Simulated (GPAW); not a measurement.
# Local fields in the dielectric function of CdS (Hawleyite), part 2 of 2

What do local fields and a kernel do to the response of CdS (Hawleyite)?

GPAW 26.7.0; LDA and many-body steps on it, plane waves.

So far. Step 4 (ALDA response): The static value is 7.22. Step 5 (RPA response, local-field cutoff (10×10×10 mesh, 65 …): The static value is 7.03.

**6. RPA response, fewer bands (10×10×10 mesh, 11 bands, screening to 50 eV, broadening 0.2 eV)**

Level of this step: linear response, RPA, on LDA, plane waves, PAW (GPAW).

Input file run.py:

```python
import json
import numpy as np
from gpaw.mpi import world
from gpaw.response.df import DielectricFunction

df = DielectricFunction('full.gpw',
    ecut=50,
    nbands=11,
    eta=0.2,
    frequencies={'type': 'nonlinear', 'domega0': 0.05, 'omega2': 10.0},
    intraband=False,
    txt='df.txt')
res = {'optical': {}, 'eels': []}
for d in 'x':
    y0, y = df.get_dielectric_function(direction=d, xc='RPA', filename=None)
    res['optical'][d] = [y0.real, y0.imag, y.real, y.imag]
res['w'] = df.get_frequencies()
for q_c in []:
    res['eels'].append(df.get_eels_spectrum(q_c=q_c, xc='RPA', filename=None))

if world.rank == 0:
    with open('result.json', 'w') as f:
        json.dump(res, f, default=lambda x: x.tolist())
```

Command:

```
> mpirun -n 12 gpaw python run.py
```

Numbers of over 12 decimals in the logs are rounded to 6 here.

The program printed:

```text
Using integrator: PointIntegrator
NonLinearFrequencyDescriptor(from 0.000 to 19.379 eV, 216 points)
Nonperiodic BCs:  [False False False]
Using integrator: PointIntegrator
NonLinearFrequencyDescriptor(from 0.000 to 19.379 eV, 216 points)
Nonperiodic BCs:  [False False False]

Calculating chi0 body with:
    Ground state adapter containing:
    Number of spins: 1
    Number of kpoints: 1000
    Number of irreducible kpoints: 47
    Number of completely occupied states: 9
    Number of partially occupied states: 9
    Occupied states memory: 1.271805 M / cpu

[...]
Ground state adapter containing:
    Number of spins: 1
    Number of kpoints: 1000
    Number of irreducible kpoints: 47
    Number of completely occupied states: 9
    Number of partially occupied states: 9
    Occupied states memory: 1.271805 M / cpu

    Linear response parametrization:
    Number of frequency points: 216
    Planewave cutoff: 50.0
    Number of bands: 11
    Number of planewaves: 51
    Broadening (eta): 0.2
Integrating chi0 head and wings.

Symmetries of q_c:
    Direct symmetries (Uq -> q): 24
    Indirect symmetries (TUq -> q): 24
In total 48 allowed symmetries.

  [... matrices ...]
47 groups of equivalent kpoints. 95.3% reduction.

Integral kind: spectral function wings
```

Elapsed: 4.2 s, on 12 MPI ranks of Arm Neoverse V1, shared host; peak memory 1.8 GiB; 45 s of CPU time.

Numbers from this step:

- ε at zero frequency: 6.155
- the same without local fields: 6.433

**7. RPA response, scissors (10×10×10 mesh, 65 bands, screening to 50 eV, broadening 0.2 eV)**

Edit run.py of step 6 so:

```diff
@@ -7,3 +7,3 @@
     ecut=50,
-    nbands=11,
+    nbands=65,
     eta=0.2,
@@ -11,2 +11,3 @@
     intraband=False,
+    eshift=1.5,
     txt='df.txt')
```

Command:

```
> mpirun -n 12 gpaw python run.py
```

The program printed:

```text
Using integrator: PointIntegrator
NonLinearFrequencyDescriptor(from 0.000 to 70.750 eV, 361 points)
Nonperiodic BCs:  [False False False]
Using integrator: PointIntegrator
NonLinearFrequencyDescriptor(from 0.000 to 70.750 eV, 361 points)
Nonperiodic BCs:  [False False False]

Calculating chi0 body with:
    Ground state adapter containing:
    Number of spins: 1
    Number of kpoints: 1000
    Number of irreducible kpoints: 47
    Number of completely occupied states: 9
    Number of partially occupied states: 9
    Occupied states memory: 1.271805 M / cpu

[...]
Ground state adapter containing:
    Number of spins: 1
    Number of kpoints: 1000
    Number of irreducible kpoints: 47
    Number of completely occupied states: 9
    Number of partially occupied states: 9
    Occupied states memory: 1.271805 M / cpu

    Linear response parametrization:
    Number of frequency points: 361
    Planewave cutoff: 50.0
    Number of bands: 65
    Number of planewaves: 51
    Broadening (eta): 0.2
Integrating chi0 head and wings.

Symmetries of q_c:
    Direct symmetries (Uq -> q): 24
    Indirect symmetries (TUq -> q): 24
In total 48 allowed symmetries.

  [... matrices ...]
47 groups of equivalent kpoints. 95.3% reduction.

Integral kind: spectral function wings
```

Wall time 5.4 s (12 MPI ranks); peak memory 3.3 GiB.

This step gave:

```yaml
eps_at_zero_frequency: 5.193
the_same_without_local_fields: 5.664
```

The static value is 5.19.

The ε₂ has structure finer than the step of the table below, so its rows give means over 2.5 eV, whole bins alone (the curve runs from 0 to 39.8 eV). Peaks (eV: height): xx, no local fields 7.40: 8.52; xx, local fields 5.60: 5.09, 7.20: 6.53, 9.00: 5.43.

RPA, broadening 0.2 eV. Table of ε₂ by photon energy; means over each step:

```csv
photon energy (eV),"xx, no local fields","xx, local fields"
2.5,1.19,1.18
5.0,4.00,3.79
7.5,7.07,5.34
10.0,4.04,3.68
12.5,1.56,1.49
15.0,0.945,0.982
17.5,0.581,0.594
20.0,0.407,0.501
22.5,0.326,0.416
25.0,0.231,0.317
27.5,0.179,0.283
30.0,0.163,0.214
32.5,0.137,0.169
35.0,0.141,0.126
37.5,0.161,0.139
```

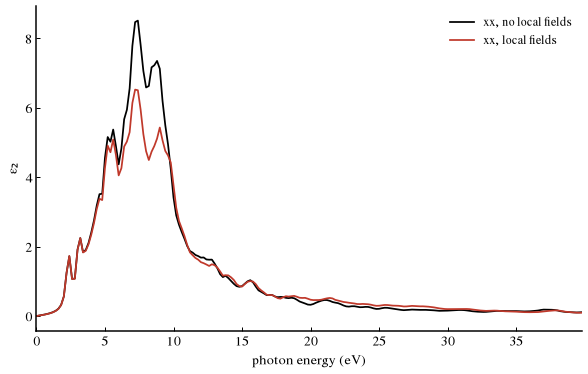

ε₂, plotted against photon energy.

**8. RPA response, more bands than the file holds (10×10×10 mesh, 195 bands, screening to 30 eV, broadening 0.2 eV)**

Edit run.py of step 7 so:

```diff
@@ -6,4 +6,4 @@
 df = DielectricFunction('full.gpw',
-    ecut=50,
-    nbands=65,
+    ecut=30,
+    nbands=195,
     eta=0.2,
@@ -11,3 +11,2 @@
     intraband=False,
-    eshift=1.5,
     txt='df.txt')
```

Command:

```
> mpirun -n 12 gpaw python run.py
```

The program printed:

```text

--- the script ended with ---
AssertionError: (195, 75)
```

Run time: 12 s. Hardware: 12 MPI ranks; peak memory 1.6 GiB.

The run stopped with an error after 12 s.

The fault put into this input: more bands than the file holds.

**9. The runs together**

Times are wall times on 12 MPI ranks of Arm Neoverse V1, shared host, good to a factor of about two.

```csv
run,ε(0),without local fields,time
RPA response,6.92,7.54,22 s
ALDA response,7.22,7.54,7.2 s
"RPA response, local-field cutoff (10×10×10 mesh, 65 bands, screening to 15 eV, broadening 0.2 eV)",7.03,7.54,7.9 s
"RPA response, fewer bands (10×10×10 mesh, 11 bands, screening to 50 eV, broadening 0.2 eV)",6.15,6.43,4.2 s
"RPA response, scissors (10×10×10 mesh, 65 bands, screening to 50 eV, broadening 0.2 eV)",5.19,5.66,5.4 s
```

**10. Outcome**

```yaml
rpa_response: ε(0) 6.92
alda_response: ε(0) 7.22
rpa_response_local_field_cutoff_10x10x10_mesh_65_bands_screening_to_15_ev_broadening_0p2_ev: ε(0) 7.03
rpa_response_fewer_bands_10x10x10_mesh_11_bands_screening_to_50_ev_broadening_0p2_ev: ε(0) 6.15
rpa_response_scissors_10x10x10_mesh_65_bands_screening_to_50_ev_broadening_0p2_ev: ε(0) 5.19
```

What this shows: In the optical limit the electronic ε(0) is 6.92, against 7.54 without local fields. ALDA response: ε(0) = 7.22. RPA response, local-field cutoff (10×10×10 mesh, 65 bands, screening to 15 eV, broadening 0.2 eV): ε(0) = 7.03. RPA response, fewer bands (10×10×10 mesh, 11 bands, screening to 50 eV, broadening 0.2 eV): ε(0) = 6.15. RPA response, scissors (10×10×10 mesh, 65 bands, screening to 50 eV, broadening 0.2 eV): ε(0) = 5.19. ε(0) converges slowly with a Γ-centred mesh, and this one is not shown settled. Unless a shift is named, the levels are those of the density functional, and only a kernel with a long-range part can bind an exciton.

[Paths, hosts, dates, memory and timing lines, banners, echoed tables and standing remarks are left out of the program output.]

[Logs are printed without paths, hosts, clocks, repeated set-up lines and the standing remarks that a program may print on its own settings, such as how far it seeks lower states.]

[Runs of the session that timed out or met a known fault of the program may be left out.]

[Hosts, paths, dates, database ids (printed as entryN), source tags and the programs' standing remarks are cut or masked in the printed files.]
